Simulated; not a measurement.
# Neighbours in LaCu₂, shell by shell

LaCu₂ (space group P6/mmm, No. 191), with a = 4.302 Å and c = 3.860 Å. Cell and atoms were relaxed with r²SCAN.

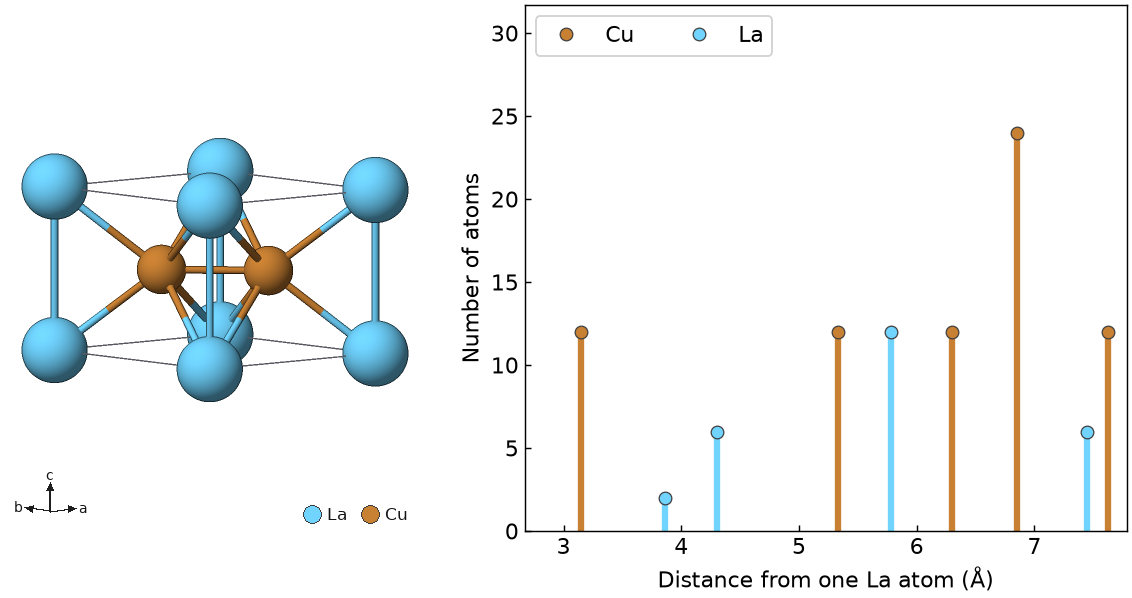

Counting outward from one La, the atoms come in shells: 12 Cu at 3.15 Å, 2 La at 3.86 Å, 6 La at 4.30 Å and 12 Cu at 5.33 Å. These are the distances at which a pair distribution function of the crystal peaks. The nearest other La atoms lie 3.86 Å away, 1.23 times as far as the first shell.

```
distance (Å)  element  atoms
       3.145       Cu     12
       3.860       La      2
       4.302       La      6
       5.329       Cu     12
       5.780       La     12
       6.300       Cu     12
       6.849       Cu     24
       7.451       La      6
       7.629       Cu     12
```

The structure is taken as given: this run doesn't tell whether it is the form that the compound takes at room conditions.

Run time: 74 s on 1 thread of Arm Neoverse V2, shared host (cell relaxation, r2SCAN, LaCu2, 3 atoms, k-mesh 10×10×10, cutoff 500 eV).
